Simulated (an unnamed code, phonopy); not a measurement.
## InP: highest at Gamma without the LO-TO term against volume, fitted and tested on a withheld row

The database entry behind the starting cell differs from later determinations by our own check (0.1 to 0.3 % short, probably kX units), so it need not match the best structure at ambient conditions.

System: InP, 1 In and 1 P in the cell, space group F-43m. From the study “InP (F-43m): phonons against volume”.

Method: DFT LDA, scalar-relativistic, plane waves, PAW (unnamed code). Settings shared by all rows: cutoff 420 eV. The log warns that the k-mesh is coarse for the response calculation and asks for a check on a denser one.

The table, with one value held back:

| volume (Å³/atom) | highest at Gamma without the LO-TO term (cm⁻¹) |
| --- | --- |
| 23.99 | 315.97 |
| 24.361 | 309.73 |
| 24.732 | 303.67 |
| 25.103 | 297.78 |
| 25.474 | ? |
| 25.969 | 284.69 |

Q: Fit the rows given and predict the highest at Gamma without the LO-TO term at volume = 25.474 Å³/atom.

**Law.** A mode with a constant Grüneisen parameter γ obeys ln ω = const − γ ln V, a straight line in u = ln(V/25.103). In symbols, ln ω = c0 + c1 u, with highest at Gamma without the LO-TO term in cm⁻¹.

**Fit.** Least squares on 5 rows: the means are -0.0112654 for u and 5.711 for ln ω; the sums about the means are Sxx = 0.00369429 and Sxy = -0.00485806. So c1 = Sxy/Sxx = -1.315 and c0 = 5.711 − c1 × (-0.0112654) = 5.69619.

| volume (Å³/atom) | u | ln ω | computed | fit | computed − fit |
| --- | --- | --- | --- | --- | --- |
| 23.99 | -0.04535 | 5.7556 | 315.97 | 316.026 | -0.056 |
| 24.361 | -0.030004 | 5.7357 | 309.73 | 309.713 | 0.017 |
| 24.732 | -0.014889 | 5.7159 | 303.67 | 303.618 | 0.052 |
| 25.103 | 0 | 5.6964 | 297.78 | 297.731 | 0.049 |
| 25.969 | 0.033916 | 5.6514 | 284.69 | 284.744 | -0.054 |

The slope gives γ = −c1 = 1.31: the frequency falls as the cell expands.

**Prediction.** At volume = 25.474 Å³/atom, u = 0.014671, the fit gives ln ω = 5.6769, so the law predicts 292.042 cm⁻¹. The computed value is 292.07 cm⁻¹, 0.028 above the prediction (under 0.1 % of it). The row lies between fitted rows, so this is an interpolation.

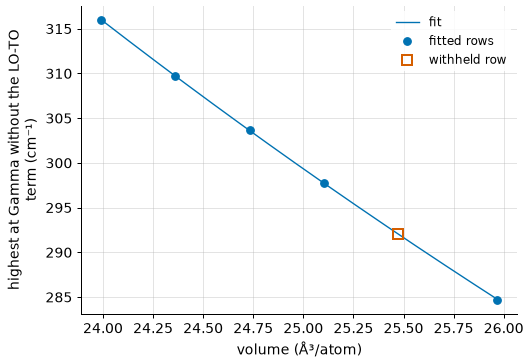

The rows, the fitted law and the withheld row.

Wall times in the study that this comes from, which may hold more runs than are used here (unnamed code, LDA, InP, 2 atoms, cutoff 420 eV), all on 4 threads of Arm Neoverse V1, shared host:

| run | k-mesh | q-mesh | runs | wall time |
| --- | --- | --- | --- | --- |
| SCF | 6×6×6 | – | 1 | 0.52 s |
| cell relaxation | 10×10×10 | – | 1 | 4.4 s |
| cell relaxation | 12×12×12 | – | 1 | 3.5 s |
| DFPT phonons | 12×12×12 | 4×4×4 | 6 | 4.7 to 5.1 min each |
| SCF | 12×12×12 | – | 5 | 1.4 to 1.5 s each |

[Hosts, paths, dates, database ids (printed as entryN), source tags and the programs' standing remarks are cut or masked in the printed files.]

[A step with changed settings may run another functional than the one named; its input shows which.]
